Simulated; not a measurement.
## Lattice dynamics of ZrSe2 (P-3m1)

Task: relax ZrSe2 (P-3m1), then find its harmonic phonons.

Main program and level: unnamed code; DFT PBEsol, scalar-relativistic, plane waves, PAW.

Experimental background.

For ZrSe2, 1T octahedral layered (bulk crystal), “Stress-Tuned Optical Transitions in Layered 1T-MX2 (M= Hf, Zr, Sn; X= S, Se) Crystals” (2022, arxiv:2210.12074) quotes earlier work: band gap (fundamental indirect gap, quoted from earlier experiment) 1.2 eV [Literature value; other experiments cited in the same table give 1.10 and 1.18 eV.].

“Near room-temperature intrinsic exchange bias in an Fe intercalated ZrSe2 spin glass” (2023, arxiv:2307.05595) reports for ZrSe2, 1T (CdI2 type), by Raman, 532 nm excitation (pristine crystal): Raman mode (Eg, in-plane) 147 cm⁻¹; Raman mode (A1g, out-of-plane) 194 cm⁻¹.

The database entry behind the starting cell differs from later determinations by our own check (c about 0.8 % long), so it need not match the best structure at ambient conditions.

## Step 1: Set-up

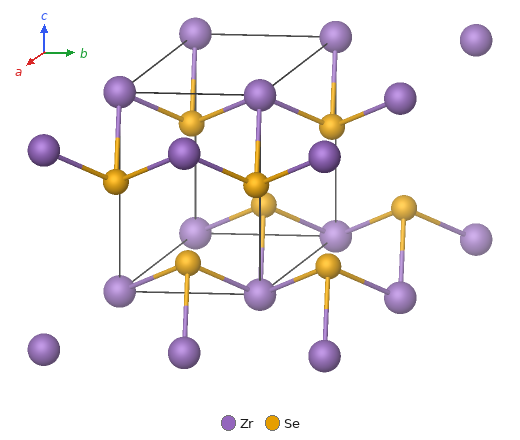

The cell as given, from a free direction (zirconium purple, selenium orange). 2×2×1 cells are drawn. Bonds to atoms that aren't drawn are left out. Some periodic images of atoms are drawn too.

Structure file:

```cif
data_structure
_symmetry_space_group_name_H-M 'P-3m1'
_symmetry_Int_Tables_number 164
_cell_length_a 3.7980
_cell_length_b 3.7980
_cell_length_c 6.1920
_cell_angle_alpha 90.000
_cell_angle_beta 90.000
_cell_angle_gamma 120.000
_cell_volume 77.35
loop_
_atom_site_label
_atom_site_type_symbol
_atom_site_symmetry_multiplicity
_atom_site_Wyckoff_symbol
_atom_site_fract_x
_atom_site_fract_y
_atom_site_fract_z
_atom_site_occupancy
Zr1 Zr 1 a 0.00000 0.00000 0.00000 1
Se1 Se 2 d 0.33333 0.66667 0.25000 1
```

## Step 2: Relaxation

Harmonic phonons are second derivatives at a point where the forces vanish, and they are wanted at zero stress, so atoms and cell are relaxed first.

Contents of input.yaml:

```yaml
crystal:
  lattice:
    - [3.798, 0.0, 0.0]
    - [-1.899, 3.2891644836, 0.0]
    - [0.0, 0.0, 6.192]
  atoms:
    - { symbol: Zr, position: [0.0, 0.0, 0.0] }
    - { symbol: Se, position: [0.3333333333, 0.6666666667, 0.25] }
    - { symbol: Se, position: [0.6666666667, 0.3333333333, 0.75] }
kpoints:
  mp_grid: { grid: [12, 12, 6] }
hamiltonian:
  xc: pbesol
scf:
  occupations: { method: gaussian, width: 0.02 }
output:
  forces: true
  stress: true
  eigenvalues: true
relax:
  adjacent_minimum: "off"
  f_tol: 0.005
  max_steps: 80
  cell: { stress_tol: 0.05 }
```

On the command line:

```sh
dft run input.yaml --threads 4 --pin off --max-ram 14336MiB --backend cpu --events-out ev --progress --plain --runs-dir out
```

Numbers of over 12 decimals in the logs are rounded to 6 here.

Log:

```text
Engine: dft, aarch64-unknown-linux-gnu
Pseudopotentials: kind: paw
Pseudopotential: Zr, paw, valence charge 12, recommended cutoff 420 eV (normal), Zr.paw
Pseudopotential: Se, paw, valence charge 16, recommended cutoff 420 eV (normal), Se.paw
Functional definition: PBEsol
  exchange = pbesol_x
  correlation = pbesol_c
Crystal: 3 atoms, lattice volume = 77.352 Å³
Basis set: ecut = 420 eV, 1521 PW (Γ), exchange–correlation on 54×54×90 points (8 copies of the dense FFT grid, shifted against one another)
Bands: 27, of which v1, the nominal top of the filled ones, is band 22 counted from 1 (21 counted from 0)
Symmetry: 12 space group operations
Space group: P-3m1 (ITA 164), of the structure as read, at distance tolerance 4.3e-5 Å
k-points: 100 of 864
Non-local potential: Zr, projectors of the file, l = 0: 3, l = 1: 2, l = 2: 2, l = 3: 2
Non-local potential: Se, projectors of the file, l = 0: 2, l = 1: 2, l = 2: 3, l = 3: 1
PAW form: soft (Blöchl's): semilocal exchange-correlation on the pseudo side does not see the compensation charge
PAW frozen core: Zr, regenerated for the run's functional, and the local potential with it (the file was generated under x = pbe(κ = 0.804, μ = 0.219515), c = pbe(β = 0.066725))
PAW frozen core: Se, regenerated for the run's functional, and the local potential with it (the file was generated under x = pbe(κ = 0.804, μ = 0.219515), c = pbe(β = 0.066725))
PAW one-centre angular grid: Zr, 590 points (default); XC on 64 Gauss nodes
PAW one-centre angular grid: Se, 590 points (default); XC on 64 Gauss nodes
Initial density: superposition of atomic densities (neutral atoms: chi_scale 0, normalization atom), corrected by the library's trained network
Initial wavefunctions: pseudopotential atomic-orbital guess
Functional: x = pbesol(κ = 0.804, μ = 0.123457), c = pbesol(β = 0.046)
SCF iter   1: F=—  HF=-14981.064612 eV  |F-HF|=—  |Δ(HF+E_count)|=         —  Δρ=2.53e-3  dr2=7.90e-3  ethr=1.77e-3  ⟨swp⟩=6.2  Hψ=10475  notcnv=0
preconditioner: auto → Resta (q_TF=auto, 2.483 Å⁻¹)  ε∞=5.6  [insulator: Δε(μ)=0.294 eV  Ē_g=7.866 eV  σ=0.020 eV  W_gap=1.00  n_scr=22 (ndim 8)  ℏωp=16.9 eV  f_vac=0.068  D(μ)=0.00/eV (n_scr^D=0)  ε∞_Penn≈5.6]
SCF iter   2: F=—  HF=-14981.063097 eV  |F-HF|=—  |Δ(HF+E_count)|=   1.51e-3  Δρ=1.26e-3  dr2=1.01e-3  ethr=1.80e-5  ⟨swp⟩=3.0  Hψ=6096  notcnv=0  defer=100
SCF iter   3: F=—  HF=-14981.063193 eV  |F-HF|=—  |Δ(HF+E_count)|=   9.60e-5  Δρ=6.25e-4  dr2=3.00e-4  ethr=2.29e-6  ⟨swp⟩=2.0  Hψ=3060  notcnv=0  defer=100
SCF iter   4: F=—  HF=-14981.063284 eV  |F-HF|=—  |Δ(HF+E_count)|=   9.16e-5  Δρ=1.06e-4  dr2=1.48e-5  ethr=6.82e-7  ⟨swp⟩=2.0  Hψ=3400  notcnv=0  defer=100
SCF iter   5: F=—  HF=-14981.063293 eV  |F-HF|=—  |Δ(HF+E_count)|=   9.07e-6  Δρ=2.71e-5  dr2=6.14e-7  ethr=3.36e-8  ⟨swp⟩=2.0  Hψ=3397  notcnv=0  defer=100
SCF iter   6: F=—  HF=-14981.063295 eV  |F-HF|=—  |Δ(HF+E_count)|=   1.05e-6  Δρ=9.02e-6  dr2=1.61e-7  ethr=2.27e-10  ⟨swp⟩=7.7  Hψ=11531  notcnv=0
SCF iter   7: F=-14981.063295 eV  HF=-14981.063295 eV  |F-HF|=2.04e-9  |Δ(HF+E_count)|=   1.12e-7  Δρ=2.68e-6  dr2=1.05e-8  ethr=2.27e-10  ⟨swp⟩=4.8  Hψ=10730  notcnv=0
SCF 1 converged in 7 iterations: F = -14981.063295 eV  dr2 = 1.05e-8
  greatest PAW one-centre occupation: 1.000 electrons in one spin orbital (limit 2), on the Se atom at site 2 (counted from 0), in its partial waves of l = 2
relax step   1: F+E_penalty+E_count = -14981.06329462 eV  Δ(F+E_penalty+E_count) = +0.000e0 eV  max|allowed force component| = 8.663e-2 eV/Å  Δτ_max = 0.0000 Å  P = -1.225 GPa  Ω = 77.352 Å³  (7 SCF iters, dr2 threshold 1.00e-7 eV, accepted)
Crystal: 3 atoms, lattice volume = 70.577 Å³
Basis set: ecut = 420 eV, 1353 PW (Γ), exchange–correlation on 54×54×90 points (8 copies of the dense FFT grid, shifted against one another)
Initial density: handed on by an earlier stage of this run
Initial wavefunctions: those handed on with the density
iter 1 solved again at ethr=2.09e-3 eV; its pass at ethr=3.10e-3 eV (dr2=9.20e-1 eV) is discarded
SCF iter   1: F=—  HF=-14981.188680 eV  |F-HF|=—  |Δ(HF+E_count)|=         —  Δρ=1.82e-2  dr2=9.25e-1  ethr=2.09e-3  ⟨swp⟩=1.0  Hψ=13762  notcnv=0
preconditioner: auto → LDOS  [metal: Δε(μ)=0.015 eV  Ē_g=7.891 eV  σ=0.020 eV  W_gap=0.38  n_scr=22 (ndim 8)  ℏωp=17.7 eV  f_vac=0.017  D(μ)=0.81/eV (n_scr^D=2)  β→1.0]
SCF iter   2: F=—  HF=-14981.361192 eV  |F-HF|=—  |Δ(HF+E_count)|=   1.73e-1  Δρ=2.35e-2  dr2=1.84e0  ethr=2.09e-3  ⟨swp⟩=3.5  Hψ=5114  notcnv=0
preconditioner: auto → Resta (q_TF=auto, 2.522 Å⁻¹)  ε∞=5.4  [insulator: Δε(μ)=0.031 eV  Ē_g=8.421 eV  σ=0.020 eV  W_gap=0.72  n_scr=22 (ndim 8)  ℏωp=17.7 eV  f_vac=0.024  D(μ)=0.17/eV (n_scr^D=0)  ε∞_Penn≈5.4  β→0.5]
SCF iter   3: F=—  HF=-14981.065415 eV  |F-HF|=—  |Δ(HF+E_count)|=   2.96e-1  Δρ=7.77e-3  dr2=1.87e-1  ethr=2.09e-3  ⟨swp⟩=2.2  Hψ=3978  notcnv=0  defer=76
SCF iter   4: F=—  HF=-14981.035346 eV  |F-HF|=—  |Δ(HF+E_count)|=   3.01e-2  Δρ=1.81e-3  dr2=7.47e-3  ethr=4.25e-4  ⟨swp⟩=2.1  Hψ=3665  notcnv=0  defer=84
SCF iter   5: F=—  HF=-14981.034478 eV  |F-HF|=—  |Δ(HF+E_count)|=   8.68e-4  Δρ=7.08e-4  dr2=9.54e-4  ethr=1.70e-5  ⟨swp⟩=2.0  Hψ=3333  notcnv=0  defer=87
SCF iter   6: F=—  HF=-14981.034326 eV  |F-HF|=—  |Δ(HF+E_count)|=   1.51e-4  Δρ=1.15e-4  dr2=3.18e-5  ethr=2.17e-6  ⟨swp⟩=2.0  Hψ=2956  notcnv=0  defer=87
SCF iter   7: F=—  HF=-14981.034319 eV  |F-HF|=—  |Δ(HF+E_count)|=   7.12e-6  Δρ=3.94e-5  dr2=1.17e-6  ethr=7.23e-8  ⟨swp⟩=2.0  Hψ=4768  notcnv=0  defer=87
SCF iter   8: F=-14981.034320 eV  HF=-14981.034320 eV  |F-HF|=4.16e-8  |Δ(HF+E_count)|=   9.03e-7  Δρ=1.13e-5  dr2=1.02e-7  ethr=6.82e-10  ⟨swp⟩=9.4  Hψ=12265  notcnv=0
SCF 2 converged in 8 iterations: F = -14981.034320 eV  dr2 = 1.02e-7
relax step   2: F+E_penalty+E_count = -14981.03432021 eV  Δ(F+E_penalty+E_count) = +2.897e-2 eV  max|allowed force component| = 4.378e-1 eV/Å  Δτ_max = 0.1332 Å  P = +0.111 GPa  Ω = 70.577 Å³  energy of the carried Pulay correction = +8.006e-4 eV  (8 SCF iters, dr2 threshold 3.00e-7 eV, rejected (line search))
Crystal: 3 atoms, lattice volume = 73.788 Å³
Basis set: ecut = 420 eV, 1425 PW (Γ), exchange–correlation on 54×54×90 points (8 copies of the dense FFT grid, shifted against one another)
iter 1 solved again at ethr=5.14e-4 eV; its pass at ethr=3.10e-3 eV (dr2=2.26e-1 eV) is discarded
SCF iter   1: F=—  HF=-14981.128367 eV  |F-HF|=—  |Δ(HF+E_count)|=         —  Δρ=1.00e-2  dr2=2.27e-1  ethr=5.14e-4  ⟨swp⟩=1.0  Hψ=13508  notcnv=0
preconditioner: auto → Resta (q_TF=auto, 2.503 Å⁻¹)  ε∞=5.5  [insulator: Δε(μ)=0.206 eV  Ē_g=8.165 eV  σ=0.020 eV  W_gap=1.00  n_scr=22 (ndim 8)  ℏωp=17.3 eV  f_vac=0.050  D(μ)=0.00/eV (n_scr^D=0)  ε∞_Penn≈5.5]
SCF iter   2: F=—  HF=-14981.085821 eV  |F-HF|=—  |Δ(HF+E_count)|=   4.25e-2  Δρ=3.60e-3  dr2=1.30e-2  ethr=5.14e-4  ⟨swp⟩=2.1  Hψ=3714  notcnv=0
SCF iter   3: F=—  HF=-14981.082575 eV  |F-HF|=—  |Δ(HF+E_count)|=   3.25e-3  Δρ=1.44e-3  dr2=2.50e-3  ethr=2.96e-5  ⟨swp⟩=2.8  Hψ=5074  notcnv=0
SCF iter   4: F=—  HF=-14981.082457 eV  |F-HF|=—  |Δ(HF+E_count)|=   1.17e-4  Δρ=5.65e-4  dr2=3.33e-4  ethr=5.68e-6  ⟨swp⟩=2.8  Hψ=5233  notcnv=0
SCF iter   5: F=—  HF=-14981.082511 eV  |F-HF|=—  |Δ(HF+E_count)|=   5.37e-5  Δρ=1.80e-4  dr2=3.96e-5  ethr=7.58e-7  ⟨swp⟩=2.1  Hψ=3648  notcnv=0
SCF iter   6: F=—  HF=-14981.082517 eV  |F-HF|=—  |Δ(HF+E_count)|=   6.46e-6  Δρ=5.73e-5  dr2=3.54e-6  ethr=9.01e-8  ⟨swp⟩=2.0  Hψ=4798  notcnv=0
SCF iter   7: F=—  HF=-14981.082522 eV  |F-HF|=—  |Δ(HF+E_count)|=   4.52e-6  Δρ=1.03e-5  dr2=9.60e-8  ethr=8.04e-9  ⟨swp⟩=2.0  Hψ=3500  notcnv=0
SCF iter   8: F=—  HF=-14981.082522 eV  |F-HF|=—  |Δ(HF+E_count)|=   1.76e-7  Δρ=2.88e-6  dr2=9.90e-9  ethr=2.18e-10  ⟨swp⟩=2.0  Hψ=3500  notcnv=0
SCF iter   9: F=—  HF=-14981.082522 eV  |F-HF|=—  |Δ(HF+E_count)|=   1.60e-8  Δρ=6.06e-7  dr2=3.98e-10  ethr=2.25e-11  ⟨swp⟩=2.0  Hψ=3483  notcnv=0
SCF iter  10: F=-14981.082522 eV  HF=-14981.082522 eV  |F-HF|=1.09e-11  |Δ(HF+E_count)|=  5.68e-10  Δρ=1.64e-7  dr2=2.33e-11  ethr=1.00e-12  ⟨swp⟩=4.1  Hψ=13099  notcnv=0
SCF 3 converged in 10 iterations: F = -14981.082522 eV  dr2 = 2.33e-11
relax step   3: F+E_penalty+E_count = -14981.08252207 eV  Δ(F+E_penalty+E_count) = -1.923e-2 eV  max|allowed force component| = 1.597e-1 eV/Å  Δτ_max = 0.0378 Å  P = +0.931 GPa  Ω = 73.788 Å³  energy of the carried Pulay correction = +4.122e-4 eV  (10 SCF iters, accepted)
[...]
relax step   4: F+E_penalty+E_count = -14981.08533533 eV  Δ(F+E_penalty+E_count) = -2.813e-3 eV  max|allowed force component| = 7.976e-3 eV/Å  Δτ_max = 0.0152 Å  P = -0.042 GPa  Ω = 73.988 Å³  energy of the carried Pulay correction = +3.886e-4 eV  (5 SCF iters, dr2 threshold 3.00e-7 eV, accepted)
[...]
relax step   5: F+E_penalty+E_count = -14981.08534648 eV  Δ(F+E_penalty+E_count) = -1.114e-5 eV  max|allowed force component| = 4.152e-4 eV/Å  Δτ_max = 0.0002 Å  P = -0.004 GPa  Ω = 73.963 Å³  energy of the carried Pulay correction = +3.916e-4 eV  (4 SCF iters, dr2 threshold 1.16e-8 eV, accepted)
Basis set: ecut = 420 eV, 1449 PW (Γ), exchange–correlation on 50×50×90 points (8 copies of the dense FFT grid, shifted against one another)
Initial wavefunctions: pseudopotential atomic-orbital guess (no wavefunctions were taken with the density)
iter 1 solved again at ethr=5.94e-8 eV; its pass at ethr=3.10e-3 eV (dr2=2.62e-5 eV) is discarded
SCF iter   1: F=—  HF=-14981.084975 eV  |F-HF|=—  |Δ(HF+E_count)|=         —  Δρ=3.35e-5  dr2=9.88e-8  ethr=5.94e-8  ⟨swp⟩=3.2  Hψ=18390  notcnv=0
preconditioner: auto → Resta (q_TF=auto, 2.502 Å⁻¹)  ε∞=5.7  [insulator: Δε(μ)=0.090 eV  Ē_g=8.009 eV  σ=0.020 eV  W_gap=1.00  n_scr=22 (ndim 8)  ℏωp=17.3 eV  f_vac=0.035  D(μ)=0.00/eV (n_scr^D=0)  ε∞_Penn≈5.7]
SCF iter   2: F=—  HF=-14981.084970 eV  |F-HF|=—  |Δ(HF+E_count)|=   4.63e-6  Δρ=1.85e-5  dr2=5.03e-8  ethr=2.25e-10  ⟨swp⟩=2.0  Hψ=4809  notcnv=0
SCF iter   3: F=—  HF=-14981.084971 eV  |F-HF|=—  |Δ(HF+E_count)|=   6.30e-8  Δρ=6.73e-6  dr2=9.00e-9  ethr=1.14e-10  ⟨swp⟩=2.0  Hψ=3406  notcnv=0
SCF iter   4: F=—  HF=-14981.084971 eV  |F-HF|=—  |Δ(HF+E_count)|=   6.66e-9  Δρ=1.45e-6  dr2=5.72e-10  ethr=2.05e-11  ⟨swp⟩=2.7  Hψ=4223  notcnv=0
SCF iter   5: F=—  HF=-14981.084971 eV  |F-HF|=—  |Δ(HF+E_count)|=  1.53e-10  Δρ=2.60e-7  dr2=3.75e-11  ethr=1.30e-12  ⟨swp⟩=2.0  Hψ=3365  notcnv=0
SCF iter   6: F=-14981.084971 eV  HF=-14981.084971 eV  |F-HF|=3.64e-12  |Δ(HF+E_count)|=  1.46e-11  Δρ=4.30e-8  dr2=2.60e-12  ethr=1.00e-12  ⟨swp⟩=5.1  Hψ=11674  notcnv=0
SCF 6 converged in 6 iterations: F = -14981.084971 eV  dr2 = 2.60e-12
relax step   6: F+E_penalty+E_count = -14981.08497051 eV  Δ(F+E_penalty+E_count) = +3.760e-4 eV  max|allowed force component| = 2.628e-4 eV/Å  Δτ_max = 0.0000 Å  P = -0.005 GPa  Ω = 73.963 Å³  stress off target by 1.05e-2 GPa  SCF on the basis re-selected at this cell (its energy is not comparable with the rows above)  (6 SCF iters)
basis re-selected at this cell: Δ(F+E_penalty+E_count) = +3.760e-4 eV, ΔP = -0.001 GPa vs the last step (what re-selecting the basis moved, of the pressure what is left beyond the Pulay correction that the steps carried, after the strain that the cell walked since its last selection, with what the two solves' SCF thresholds leave and, on support functions, any second-order correction that the steps lacked; it is no measure of the basis error at this ecutwfc). The dense FFT grid was sized anew with the basis: this SCF ran on 25×25×45 points, the steps before it on 27×27×45, so part of this shift can come from that change (see relax.cell in the input reference). [rest of the remark cut]
SCF converged after 6 iterations
Free energy (F): -14981.084971 eV
Harris-Foulkes:  -14981.084971 eV  (|F-HF|=3.64e-12)
Internal energy: -14981.084970 eV  (E = F + TS)
E sigma→0 (E₀):  -14981.084970 eV
Entropy (-TS):   -0.000000 eV (-0.000 meV/atom)
Fermi energy:    9.351184 eV
--- Per-component energies (eV) ---
  E_band       = -876.453028
  E_kinetic    = 571.011342
  E_local      = -5705.945447  (includes V_loc(G=0)·N_el)
  E_nonlocal   = -1106.084319
  E_hartree    = 2698.321768
  E_xc         = -368.314814
  E_vxc        = -388.033034  (∫ρ·V_xc dr)
  E_paw        = -6634.574147  (= ΣΔE_a)
  E_vpaw       = 355.956112  (= ΣTr[D̂ρ^β])
  E_aug_tail   = -0.001161  (compensation charges beyond the density's cutoff)
  E_ewald      = -4437.680814
  E_core_change = 2.182621  (= ΣΔE_core)
  E_smearing   = -0.000000  (= −TS)
  E_closure    = 0.000000  (closes the sum)
  Σ components = -14981.084971   (vs F -14981.084971, Δ=0.00e0)
--- Forces (eV/Å), atoms counted from 1 ---
  atom   1  Zr     0.00000000     0.00000000     0.00000000
  atom   2  Se     0.00000000    -0.00000000    -0.00026284
  atom   3  Se     0.00000000     0.00000000     0.00026284
  max |Σ_I F_I| component: 5.42e-20 eV/Å
--- Stress (GPa, compression-positive) ---
       -0.002057       0.000000       0.000000
        0.000000      -0.002057      -0.000000
        0.000000      -0.000000      -0.010496
  P = ⅓ Tr σ = -0.0049 GPa (-0.049 kbar)
--- Band table (eV; the first three rows and the last of 100) ---
  k-point 0: bands = [... 18 lower, 6.6305, 9.2736, 9.3071, 9.3071, 10.3242, 10.3242, 10.6217, 13.5080, ... 1 higher]
  k-point 1: bands = [... 18 lower, 6.6451, 8.6371, 9.2521, 9.2521, 10.3162, 10.3162, 10.8826, 13.6222, ... 1 higher]
  k-point 2: bands = [... 18 lower, 6.6755, 7.5667, 9.1457, 9.1457, 10.2995, 10.2995, 11.0914, 13.8604, ... 1 higher]
  k-point 99: bands = [... 18 lower, 5.8327, 6.6754, 7.1482, 7.1482, 11.1590, 11.3700, 11.3700, 14.3207, ... 1 higher]
--- Relaxed structure (5 steps of the walk, 4 accepted, 1 SCFs on fresh bases) ---
  F+E_penalty+E_count = -14981.08497051 eV   max|allowed force component| = 2.628e-4 eV/Å   (the final SCF, on the basis selected at the relaxed cell)
  cell:  # Å, volume = 73.9625 Å³
    - [3.729265, 0, 0]
    - [-1.864633, 3.229638, -3.2067349141870836e-18]
    - [0, -6.036822630102824e-18, 6.140936]
  atoms:
    - { symbol: Zr, position: [0, 0, -1.8677040008363555e-19] }
    - { symbol: Se, position: [0.333333, 0.666667, 0.258522] }
    - { symbol: Se, position: [0.666667, 0.333333, 0.741478] }
```

It took 16 s on 4 threads of Arm Neoverse V2, shared host; peak memory 0.52 GiB.

The steps of the relaxation:

```
step  energy less that of the first step (eV)  largest force component (eV/Å)  pressure (GPa)  volume (Å³)
   1                                   0.0000                          0.0866           -1.23        77.35
   2                                   0.0290                          0.4378            0.11        70.58
   3                                  -0.0192                          0.1597            0.93        73.79
   4                                  -0.0220                          0.0080           -0.04        73.99
   5                                  -0.0221                          0.0004            0.00        73.96
  6*                                  -0.0217                          0.0003            0.00        73.96
```

Relaxation steps marked * repeat the geometry before them on a plane-wave basis chosen anew for their cell, so energy and pressure can jump there. Relaxation step 2 was tried and not accepted.

The run keeps the 12 symmetry operations that it works with, so distortions that break them were not tested.

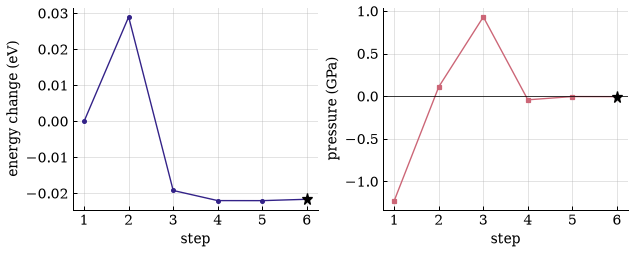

Energy and pressure along the relaxation. Stars mark steps on a basis chosen anew.

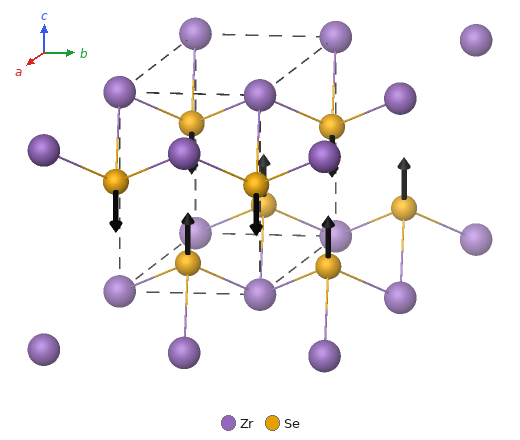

Displacements in the relaxation, exaggerated, measured against the changing cell; the longest in the cell stands for 0.05 Å. Bonds to atoms that aren't drawn are left out. 2×2×1 cells are drawn. Some periodic images of atoms are drawn too.

```csv
"conventional cell, symmetrised",before,after,change
a (Å),3.798,3.729,-1.8 %
b (Å),3.798,3.729,-1.8 %
c (Å),6.192,6.141,-0.8 %
volume (Å³/atom),25.78,24.65,-4.4 %
```

The atoms that moved most (Å, as changes of fractional coordinates times the final cell):

```csv
atom,dx,dy,dz,length
Se2,0.000,0.000,0.052,0.052
Se3,0.000,0.000,-0.052,0.052
```

The relaxed structure:

```cif
data_structure
_symmetry_space_group_name_H-M 'P 1'
_symmetry_Int_Tables_number 1
_cell_length_a 3.7293
_cell_length_b 3.7293
_cell_length_c 6.1409
_cell_angle_alpha 90.000
_cell_angle_beta 90.000
_cell_angle_gamma 120.000
_cell_volume 73.96
loop_
_atom_site_label
_atom_site_type_symbol
_atom_site_fract_x
_atom_site_fract_y
_atom_site_fract_z
_atom_site_occupancy
Zr1 Zr 0.00000 0.00000 0.00000 1
Se2 Se 0.33333 0.66667 0.25852 1
Se3 Se 0.66667 0.33333 0.74148 1
```

This step gave:

```yaml
pressure: -0.004870 GPa
volume_per_atom: 24.65 Å³
gap_on_the_k_mesh: 0.08992 eV
direct_gap_on_mesh: 1.017 eV
```

In this step the volume went from 25.78 to 24.65 Å³/atom.

## Step 3: Relaxing to small forces for the phonons

Phonons need a cell at rest on their own settings, so the relaxation is repeated with tight tolerances on forces and stress on the k mesh and occupations of the first response run.

input.yaml, the sections that differ from step 2:

```yaml
crystal:
  lattice:
    - [3.7292650385, 0.0, 0.0]
    - [-1.8646325192, 3.2296382608, 0.0]
    - [0.0, 0.0, 6.1409361975]
  atoms:
    - { symbol: Zr, position: [0.0, 0.0, 0.0] }
    - { symbol: Se, position: [0.3333333333, 0.6666666667, 0.2585222762] }
    - { symbol: Se, position: [0.6666666667, 0.3333333333, 0.7414777238] }
relax:
  adjacent_minimum: "off"
  f_tol: 0.001
  max_steps: 60
  cell: { stress_tol: 0.01 }
# kpoints, hamiltonian, scf, output: as in step 2
```

Log:

```text
[...]
Crystal: 3 atoms, lattice volume = 73.963 Å³
Basis set: ecut = 420 eV, 1449 PW (Γ), exchange–correlation on 50×50×90 points (8 copies of the dense FFT grid, shifted against one another)
Bands: 27, of which v1, the nominal top of the filled ones, is band 22 counted from 1 (21 counted from 0)
Symmetry: 12 space group operations
[...]
k-points: 100 of 864
[...]
--- Relaxed structure (2 steps of the walk, 2 accepted, 1 SCFs on fresh bases) ---
[...]
cell:  # Å, volume = 73.9457 Å³
    - [3.729244, -2.8867356300112544e-11, 0]
    - [-1.864622, 3.229620, 0]
    - [0, 0, 6.139607]
  atoms:
    - { symbol: Zr, position: [0, 0, 0] }
    - { symbol: Se, position: [0.333333, 0.666667, 0.258563] }
    - { symbol: Se, position: [0.666667, 0.333333, 0.741437] }
[key lines of the parts left out:]
SCF converged after 5 iterations
Free energy (F): -14981.084970 eV
Fermi energy:    9.354614 eV
P = ⅓ Tr σ = 0.0020 GPa (0.020 kbar)
```

The job ended after 7.2 s (4 threads; peak memory 0.51 GiB; 28 s of CPU time).

Little changed from the start: no atom moved by 0.005 Å and no cell edge by 0.1 %.

This step gave:

```yaml
pressure: 0.001956 GPa
gap_on_the_k_mesh: 0.08997 eV
```

The largest force component left is 0.52 meV/Å and the pressure is 0.002 GPa, within the tolerances set. The cell now holds 24.65 Å³/atom.

[end of part 1 of 2]

[Logs are printed without paths, hosts, clocks, repeated set-up lines and the standing remarks that a program may print on its own settings, such as how far it seeks lower states.]

[Hosts, paths, dates, database ids (printed as entryN), source tags and the programs' standing remarks are cut or masked in the printed files.]
